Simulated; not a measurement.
# Structure of Ca₅Sb₃

Ca₅Sb₃ (space group Pnma, No. 62); a = 12.468 Å, b = 9.483 Å and c = 8.160 Å. Cell and atoms were relaxed with PBEsol.

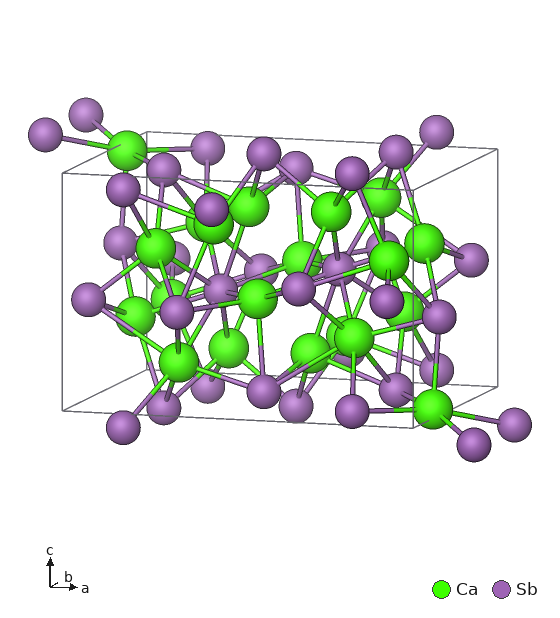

Thin lines mark the conventional cell. Atoms beyond the cell are drawn where they complete the neighbours of those inside.

Of the 20 Ca atoms in the cell, 8 have four Sb neighbours, one at 3.01 Å and three at 3.16–3.31 Å. 4 have six Sb neighbours, five at 3.14–3.33 Å and one at 3.78 Å, at the corners of a distorted octahedron. The other 8 have five Sb neighbours, 3.04–3.39 Å away, at the corners of a distorted square pyramid. Each Sb is bound to eight Ca. Taken together, the bonds run through the whole crystal in three dimensions.

The conventional cell holds 4 formula units in 964.9 Å³, which makes a density of 3.89 g/cm³. The structure is taken as given: this run doesn't tell whether it is the form that the compound takes at room conditions.

Measured cost: 8.1 min on 4 threads of Arm Neoverse V1, shared host (cell relaxation, PBEsol, Ca5Sb3, 32 atoms, k-mesh 3×4×5, cutoff 420 eV).
